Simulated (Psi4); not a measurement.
# C3H8 (propane) at r2SCAN/def2-SVP

Aim: the energy change on altering one bond length of C3H8 (propane) at r2SCAN/def2-SVP, from 2 runs. 

The calculation is run with Psi4 1.11.

**Experimental background.**

From NIST CCCBDB, for the gas: dipole moment 0.08 D.

The runs below are set against these values where they give the same quantity.

## (1) The system as given

C3H8 has 11 atoms, charge 0, and is taken as a singlet. As SMILES, `CCC`. The shape is that of a PBE0-D4/def2-TZVP optimisation.

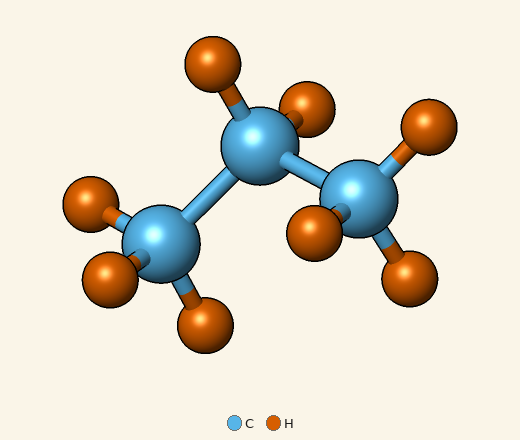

The structure, seen from a chosen angle (carbon blue, hydrogen orange).

## (2) Energy and forces at r2SCAN/def2-SVP

The input, calc.dat:

```
memory 1600 mb

molecule geom {
  0 1
  C     -0.832500     0.724300    -0.658500
  C     -0.124000     0.185100     0.572600
  C      0.924300    -0.861400     0.234500
  H     -1.340400    -0.077400    -1.202300
  H     -0.122300     1.189000    -1.348600
  H     -1.581700     1.475200    -0.396800
  H      0.347000     1.012100     1.114700
  H     -0.861000    -0.244700     1.259400
  H      1.423000    -1.237800     1.130800
  H      1.692700    -0.448800    -0.425700
  H      0.475000    -1.715700    -0.280200
  symmetry c1
  no_reorient
  no_com
}

set basis def2-SVP
set puream true
set e_convergence 1e-09
set d_convergence 1e-08
set scf_type pk
set dft_radial_points 99
set dft_spherical_points 590

result, w = gradient('r2scan', return_wfn=True)
oeprop(w, 'MULLIKEN_CHARGES', 'LOWDIN_CHARGES', 'MAYER_INDICES', title='R2SCAN')
print_variables()
```

The run is started by

```
psi4 -i calc.dat -o calc.out -n 1
```

calc.out:

```text
Psi4 1.11 release

gradient() will perform analytic gradient computation.

   => Loading Basis Set <=

    Name: DEF2-SVP
    Role: ORBITAL
    Keyword: BASIS

         ---------------------------------------------------------
                                   SCF
                              RKS Reference
                        1 Threads,   1525 MiB Core
         ---------------------------------------------------------

  ==> Geometry <==

    Molecular point group: c1
    Full point group: C1

    Geometry (in Angstrom), charge = 0, multiplicity = 1:

       Center              X                  Y                   Z               Mass
    ------------   -----------------  -----------------  -----------------  -----------------
         C           -0.832500000000     0.724300000000    -0.658500000000    12.000000000000
         C           -0.124000000000     0.185100000000     0.572600000000    12.000000000000
         C            0.924300000000    -0.861400000000     0.234500000000    12.000000000000
         H           -1.340400000000    -0.077400000000    -1.202300000000     1.007825032230
         H           -0.122300000000     1.189000000000    -1.348600000000     1.007825032230
         H           -1.581700000000     1.475200000000    -0.396800000000     1.007825032230
         H            0.347000000000     1.012100000000     1.114700000000     1.007825032230
         H           -0.861000000000    -0.244700000000     1.259400000000     1.007825032230
         H            1.423000000000    -1.237800000000     1.130800000000     1.007825032230
         H            1.692700000000    -0.448800000000    -0.425700000000     1.007825032230
         H            0.475000000000    -1.715700000000    -0.280200000000     1.007825032230

  Running in c1 symmetry.

  Rotational constants: A =      0.98543  B =      0.28389  C =      0.25109 [cm^-1]
  Rotational constants: A =  29542.37063  B =   8510.71307  C =   7527.44945 [MHz]
  Nuclear repulsion =   82.789000547304880

  Charge       = 0
  Multiplicity = 1
  Electrons    = 26
  Nalpha       = 13
  Nbeta        = 13

  ==> Algorithm <==

  SCF Algorithm Type is PK.
  DIIS enabled.
  MOM disabled.
  Fractional occupation disabled.
  Guess Type is SAD.
  Energy threshold   = 1.00e-09
  Density threshold  = 1.00e-08
  Integral threshold = 1.00e-12

  ==> Primary Basis <==

  Basis Set: DEF2-SVP
    Blend: DEF2-SVP
    Number of shells: 42
    Number of basis functions: 82
    Number of Cartesian functions: 85
    Spherical Harmonics?: true
    Max angular momentum: 2

  ==> DFT Potential <==

   => LibXC <=

    Version 7.1.2

   => Composite Functional: R2SCAN <=

    r2SCAN Meta-GGA XC Functional  (0.1021/acs.jpclett.0c02405)

    Deriv               =              1
    GGA                 =           TRUE
    Meta                =           TRUE

    Exchange Hybrid     =          FALSE
    MP2 Hybrid          =          FALSE

   => Exchange Functionals <=

    1.0000   XC_MGGA_X_R2SCAN

   => Correlation Functionals <=

    1.0000   XC_MGGA_C_R2SCAN

   => LibXC Density Thresholds  <==

    XC_MGGA_C_R2SCAN:  1.00E-15
    XC_MGGA_X_R2SCAN:  1.00E-11

   => Molecular Quadrature <=

    Radial Scheme          =       TREUTLER
    Pruning Scheme         =           NONE
    Nuclear Scheme         =       TREUTLER

    Blocking Scheme        =         OCTREE
    BS radius alpha        =              1
    Pruning alpha          =              1
    Radial Points          =             99
    Spherical Points       =            590
    Total Points           =         604387
    Total Blocks           =           4311
    Max Points             =            256
    Max Functions          =             82
    Weights Tolerance      =       1.00E-15

  ==> Integral Setup <==

  Using in-core PK algorithm.
   Calculation information:
      Number of atoms:                  11
      Number of AO shells:              42
      Number of primitives:             76
      Number of atomic orbitals:        85
      Number of basis functions:        82

      Integral cutoff                 1.00e-12
      Number of threads:                 1

  Performing in-core PK
  Using 11583812 doubles for integral storage.
  We computed 404162 shell quartets total.
  Whereas there are 408156 unique shell quartets.

  ==> DiskJK: Disk-Based J/K Matrices <==

    J tasked:                  Yes
    K tasked:                   No
    wK tasked:                  No
    Memory [MiB]:              344
    Schwarz Cutoff:          1E-12

  Cached 20.0% of DFT collocation blocks in 0.639 [GiB].

  Minimum eigenvalue in the overlap matrix is 2.9046467890E-03.
  Reciprocal condition number of the overlap matrix is 4.5437483866E-04.
    Using symmetric orthogonalization.

  ==> Pre-Iterations <==

  SCF Guess: Superposition of Atomic Densities via on-the-fly atomic UHF (no occupation information).

   -------------------------
    Irrep   Nso     Nmo
   -------------------------
     A         82      82
   -------------------------
    Total      82      82
   -------------------------

  ==> Iterations <==

                        Total Energy        Delta E     RMS |[F,P]|

   @RKS iter SAD:  -118.41410263304385   -1.18414e+02   0.00000e+00
   @RKS iter   1:  -118.53597206063070   -1.21869e-01   1.06907e-02 ADIIS/DIIS
   @RKS iter   2:  -118.21499610665910    3.20976e-01   1.38662e-02 ADIIS/DIIS
   @RKS iter   3:  -118.96574307770061   -7.50747e-01   7.51677e-04 ADIIS/DIIS
   @RKS iter   4:  -118.96707032585724   -1.32725e-03   4.33874e-04 ADIIS/DIIS
   @RKS iter   5:  -118.96767371821036   -6.03392e-04   9.58862e-05 DIIS
   @RKS iter   6:  -118.96770322138411   -2.95032e-05   1.89225e-05 DIIS
   @RKS iter   7:  -118.96770454313145   -1.32175e-06   3.20633e-06 DIIS
   @RKS iter   8:  -118.96770458460641   -4.14750e-08   4.16665e-07 DIIS
   @RKS iter   9:  -118.96770458529028   -6.83869e-10   2.96990e-08 DIIS
   @RKS iter  10:  -118.96770458529372   -3.43903e-12   6.55503e-09 DIIS
  Energy and wave function converged.

  ==> Post-Iterations <==

   Electrons on quadrature grid:
      Ntotal   =   25.9999995520 ; deviation = -4.480e-07

    Orbital Energies [Eh]
    ---------------------

    Doubly Occupied:

       1A    -10.039582     2A    -10.032891     3A    -10.032876
       4A     -0.739303     5A     -0.638313     6A     -0.542915
       7A     -0.423196     8A     -0.404072     9A     -0.366178
      10A     -0.346019    11A     -0.306949    12A     -0.304409
      13A     -0.292439

    Virtual:

      14A      0.068710    15A      0.113838    16A      0.117309
      17A      0.119935    18A      0.147733    19A      0.169792
      20A      0.169979    21A      0.173404    22A      0.203369
      23A      0.243217    24A      0.403758    25A      0.424358
      26A      0.431874    27A      0.451066    28A      0.456329
      29A      0.615555    30A      0.630380    31A      0.631211
      32A      0.643752    33A      0.659972    34A      0.704297
      35A      0.708641    36A      0.713843    37A      0.722551
      38A      0.726052    39A      0.732139    40A      0.738024
      41A      0.774702    42A      1.001500    43A      1.031954
      44A      1.093047    45A      1.126121    46A      1.281249
      47A      1.356571    48A      1.372930    49A      1.550016
      50A      1.553058    51A      1.581251    52A      1.738343
      53A      1.765218    54A      1.789506    55A      1.822746
      56A      1.826383    57A      1.835838    58A      1.857601
      59A      1.867529    60A      1.877155    61A      1.897078
      62A      1.901913    63A      1.996092    64A      2.034076
      65A      2.135139    66A      2.270238    67A      2.287106
      68A      2.396300    69A      2.444394    70A      2.449437
      71A      2.516013    72A      2.614205    73A      2.631113
      74A      2.651322    75A      2.727848    76A      2.896164
      77A      2.934732    78A      2.974140    79A      2.996638
      80A      3.089663    81A      3.112961    82A      3.147214

    Final Occupation by Irrep:
              A
    DOCC [    13 ]
    NA   [    13 ]
    NB   [    13 ]

  @RKS Final Energy:  -118.96770458529372

   => Energetics <=

    Nuclear Repulsion Energy =             82.7890005473048802
    One-Electron Energy =                -322.0215891157694159
    Two-Electron Energy =                 139.4336648344783214
    DFT Exchange-Correlation Energy =     -19.1687808513074955
    Empirical Dispersion Energy =           0.0000000000000000
    VV10 Nonlocal Energy =                  0.0000000000000000
    Total Energy =                       -118.9677045852937169

Computation Completed

Properties will be evaluated at   0.000000,   0.000000,   0.000000 [a0]

Properties computed using the SCF density matrix

 Multipole Moments:

 ------------------------------------------------------------------------------------
     Multipole            Electronic (a.u.)      Nuclear  (a.u.)        Total (a.u.)
 ------------------------------------------------------------------------------------

 L = 1.  Multiply by 2.5417464519 to convert [e a0] to [Debye]
 Dipole X            :          0.2997476           -0.3040569           -0.0043093
 Dipole Y            :         -0.4469393            0.4533453            0.0064060
 Dipole Z            :         -1.3841439            1.4038775            0.0197336
 Magnitude           :                                                    0.0211901

 ------------------------------------------------------------------------------------

	total time  =         51 seconds =       0.85 minutes

         ------------------------------------------------------------
                                   SCF GRAD
         ------------------------------------------------------------

  ==> Geometry <==

    Molecular point group: c1
    Full point group: C1

    Geometry (in Angstrom), charge = 0, multiplicity = 1:

       Center              X                  Y                   Z               Mass
    ------------   -----------------  -----------------  -----------------  -----------------
         C           -0.832500000000     0.724300000000    -0.658500000000    12.000000000000
         C           -0.124000000000     0.185100000000     0.572600000000    12.000000000000
         C            0.924300000000    -0.861400000000     0.234500000000    12.000000000000
         H           -1.340400000000    -0.077400000000    -1.202300000000     1.007825032230
         H           -0.122300000000     1.189000000000    -1.348600000000     1.007825032230
         H           -1.581700000000     1.475200000000    -0.396800000000     1.007825032230
         H            0.347000000000     1.012100000000     1.114700000000     1.007825032230
         H           -0.861000000000    -0.244700000000     1.259400000000     1.007825032230
         H            1.423000000000    -1.237800000000     1.130800000000     1.007825032230
         H            1.692700000000    -0.448800000000    -0.425700000000     1.007825032230
         H            0.475000000000    -1.715700000000    -0.280200000000     1.007825032230

  Nuclear repulsion =   82.789000547304880

  ==> Basis Set <==

  Basis Set: DEF2-SVP
    Blend: DEF2-SVP
    Number of shells: 42
    Number of basis functions: 82
    Number of Cartesian functions: 85
    Spherical Harmonics?: true
    Max angular momentum: 2

  ==> DirectJKGrad: Integral-Direct SCF Gradients <==

    Gradient:                    1
    J tasked:                  Yes
    K tasked:                   No
    wK tasked:                  No
    Integrals threads:           1
    Schwarz Cutoff:          1E-12

  ==> DFT Potential <==

   => LibXC <=

    Version 7.1.2

   => Composite Functional: R2SCAN <=

    r2SCAN Meta-GGA XC Functional  (0.1021/acs.jpclett.0c02405)

    Deriv               =              1
    GGA                 =           TRUE
    Meta                =           TRUE

    Exchange Hybrid     =          FALSE
    MP2 Hybrid          =          FALSE

   => Exchange Functionals <=

    1.0000   XC_MGGA_X_R2SCAN

   => Correlation Functionals <=

    1.0000   XC_MGGA_C_R2SCAN

   => LibXC Density Thresholds  <==

    XC_MGGA_C_R2SCAN:  1.00E-15
    XC_MGGA_X_R2SCAN:  1.00E-11

   => Molecular Quadrature <=

    Radial Scheme          =       TREUTLER
    Pruning Scheme         =           NONE
    Nuclear Scheme         =       TREUTLER

    Blocking Scheme        =         OCTREE
    BS radius alpha        =              1
    Pruning alpha          =              1
    Radial Points          =             99
    Spherical Points       =            590
    Total Points           =         604387
    Total Blocks           =           4311
    Max Points             =            256
    Max Functions          =             82
    Weights Tolerance      =       1.00E-15

  -Total Gradient:
     Atom            X                  Y                   Z
    ------   -----------------  -----------------  -----------------
       1       -0.001194373312     0.000735302678    -0.003005669151
       2       -0.000915796920     0.001346749970     0.004124314210
       3        0.002107341019    -0.002155656878    -0.001328970862
       4        0.002887005133     0.004244175710     0.003182387210
       5       -0.003682490304    -0.002601735517     0.003946781324
       6        0.004190765167    -0.004148679242    -0.001070800390
       7       -0.002500258876    -0.004696235335    -0.003405297755
       8        0.004165504247     0.002234259391    -0.004214989032
       9       -0.002925474906     0.002274409267    -0.004670479258
      10       -0.004341638576    -0.002019818859     0.003615284925
      11        0.002211102902     0.004784746619     0.002819760206

	total time  =          7 seconds =       0.12 minutes

Properties will be evaluated at   0.000000,   0.000000,   0.000000 [a0]

Properties computed using the R2SCAN density matrix

  Mulliken Charges: (a.u.)
   Center  Symbol    Alpha    Beta     Spin     Total
       1     C     3.03484  3.03484  0.00000 -0.06968
       2     C     3.05371  3.05371  0.00000 -0.10741
       3     C     3.03487  3.03487  0.00000 -0.06975
       4     H     0.48500  0.48500  0.00000  0.03000
       5     H     0.48500  0.48500  0.00000  0.02999
       6     H     0.48300  0.48300  0.00000  0.03401
       7     H     0.48529  0.48529  0.00000  0.02941
       8     H     0.48529  0.48529  0.00000  0.02941
       9     H     0.48299  0.48299  0.00000  0.03402
      10     H     0.48500  0.48500  0.00000  0.03000
      11     H     0.48500  0.48500  0.00000  0.03000

   Total alpha = 13.00000, Total beta = 13.00000, Total charge =  0.00000

  Lowdin Charges: (a.u.)
   Center  Symbol    Alpha    Beta     Spin     Total
       1     C     3.03355  3.03355  0.00000 -0.06710
       2     C     3.02572  3.02572  0.00000 -0.05145
       3     C     3.03356  3.03356  0.00000 -0.06712
       4     H     0.48851  0.48851  0.00000  0.02297
       5     H     0.48851  0.48851  0.00000  0.02298
       6     H     0.48744  0.48744  0.00000  0.02511
       7     H     0.48911  0.48911  0.00000  0.02177
       8     H     0.48912  0.48912  0.00000  0.02177
       9     H     0.48744  0.48744  0.00000  0.02511
      10     H     0.48851  0.48851  0.00000  0.02297
      11     H     0.48851  0.48851  0.00000  0.02298

  Total alpha = 13.00000, Total beta = 13.00000, Total charge =  0.00000

  Mayer Bond Indices:

  Irrep: 1 Size: 11 x 11

                 1                   2                   3                   4                   5

    1     0.00000000000000     1.08495871088488    -0.01689771703460     0.97442830388732     0.97442695549969
    2     1.08495871088488     0.00000000000000     1.08494765478979     0.00356178846609     0.00355378713047
    3    -0.01689771703460     1.08494765478979     0.00000000000000     0.00045618752739     0.00046182621819
    4     0.97442830388732     0.00356178846609     0.00045618752739     0.00000000000000    -0.00227222339464
    5     0.97442695549969     0.00355378713047     0.00046182621819    -0.00227222339464     0.00000000000000
    6     0.97166051115453     0.00775734181938     0.00786491022088    -0.00145510715384    -0.00145551672815
    7     0.00055604801813     0.95602980887226     0.00055591611116     0.01284024142444    -0.00144053498164
    8     0.00055712475114     0.95602942200783     0.00055515356679    -0.00144203607567     0.01284295544988
    9     0.00786371337806     0.00775442390584     0.97166343261019     0.00062224831579     0.00062362386406
   10     0.00045608466777     0.00355933452054     0.97442683455269    -0.00030670059020     0.00444512451369
   11     0.00046174458323     0.00355194858554     0.97442916117096     0.00444198974346    -0.00030802384297

                 6                   7                   8                   9                  10

    1     0.97166051115453     0.00055604801813     0.00055712475114     0.00786371337806     0.00045608466777
    2     0.00775734181938     0.95602980887226     0.95602942200783     0.00775442390584     0.00355933452054
    3     0.00786491022088     0.00055591611116     0.00055515356679     0.97166343261019     0.97442683455269
    4    -0.00145510715384     0.01284024142444    -0.00144203607567     0.00062224831579    -0.00030670059020
    5    -0.00145551672815    -0.00144053498164     0.01284295544988     0.00062362386406     0.00444512451369
    6     0.00000000000000    -0.00095788992453    -0.00095668653107     0.00402242549499     0.00062252562706
    7    -0.00095788992453     0.00000000000000    -0.00380218453649    -0.00095689766131    -0.00144174456279
    8    -0.00095668653107    -0.00380218453649     0.00000000000000    -0.00095752351679     0.01283969580315
    9     0.00402242549499    -0.00095689766131    -0.00095752351679     0.00000000000000    -0.00145678874185
   10     0.00062252562706    -0.00144174456279     0.01283969580315    -0.00145678874185     0.00000000000000
   11     0.00062348298009     0.01284175868979    -0.00144084982088    -0.00145799601659    -0.00227355515084

                11

    1     0.00046174458323
    2     0.00355194858554
    3     0.97442916117096
    4     0.00444198974346
    5    -0.00030802384297
    6     0.00062348298009
    7     0.01284175868979
    8    -0.00144084982088
    9    -0.00145799601659
   10    -0.00227355515084
   11     0.00000000000000

  Atomic Valences:

 #  #
 Irrep: 1
      1:    3.998471479790155
      2:    4.111704220982618
      3:    3.998463359733432
      4:    0.990874692150142
      5:    0.990877973728581
      6:    0.987725996959329
      7:    0.974224521449023
      8:    0.974225071097882
      9:    0.987720661632385
     10:    0.990870810639228
     11:    0.990869660921785

  Variable Map:
  ----------------------------------------------------------------------------
  "CURRENT ENERGY"              =>    -118.967704585294
  "CURRENT REFERENCE ENERGY"    =>    -118.967704585294
  "DD SOLVATION ENERGY"         =>       0.000000000000
  "DFT FUNCTIONAL TOTAL ENERGY" =>    -118.967704585294
  "DFT TOTAL ENERGY"            =>    -118.967704585294
  "DFT VV10 ENERGY"             =>       0.000000000000
  "DFT XC ENERGY"               =>     -19.168780851307
  "GRID ELECTRONS ALPHA"        =>      12.999999775992
  "GRID ELECTRONS BETA"         =>      12.999999775992
  "GRID ELECTRONS TOTAL"        =>      25.999999551985
  "NUCLEAR REPULSION ENERGY"    =>      82.789000547305
  "ONE-ELECTRON ENERGY"         =>    -322.021589115769
  "PCM POLARIZATION ENERGY"     =>       0.000000000000
  "PE ENERGY"                   =>       0.000000000000
  "SCF ITERATION ENERGY"        =>    -118.967704585294
  "SCF ITERATIONS"              =>      10.000000000000
  "SCF TOTAL ENERGY"            =>    -118.967704585294
  "TWO-ELECTRON ENERGY"         =>     139.433664834478
  "XC GRID RADIAL POINTS"       =>      99.000000000000
  "XC GRID SPHERICAL POINTS"    =>     590.000000000000
  "XC GRID TOTAL POINTS"        =>  604387.000000000000

  Array Variable Map:
  ----------------------------------------------------------------------------
  "CURRENT DIPOLE"              =>      -0.004309290907 ... 0.019733593757 1 by 3
  "CURRENT GRADIENT"            =>      -0.001194373312 ... 0.002819760206 11 by 3
  "DFT TOTAL GRADIENT"          =>      -0.001194373312 ... 0.002819760206 11 by 3
  "SCF DIPOLE"                  =>      -0.004309290907 ... 0.019733593757 1 by 3
  "SCF TOTAL ENERGIES"          =>    -118.414102633044 ... -118.967704585294 1 by 11
  "SCF TOTAL GRADIENT"          =>      -0.001194373312 ... 0.002819760206 11 by 3

    Psi4 run time: 0:00:58.27
```

Wall time 60 s (1 thread of Intel Xeon at 2.70GHz, shared host); peak memory 1 GiB.

(Continued in part 2 of 2.)
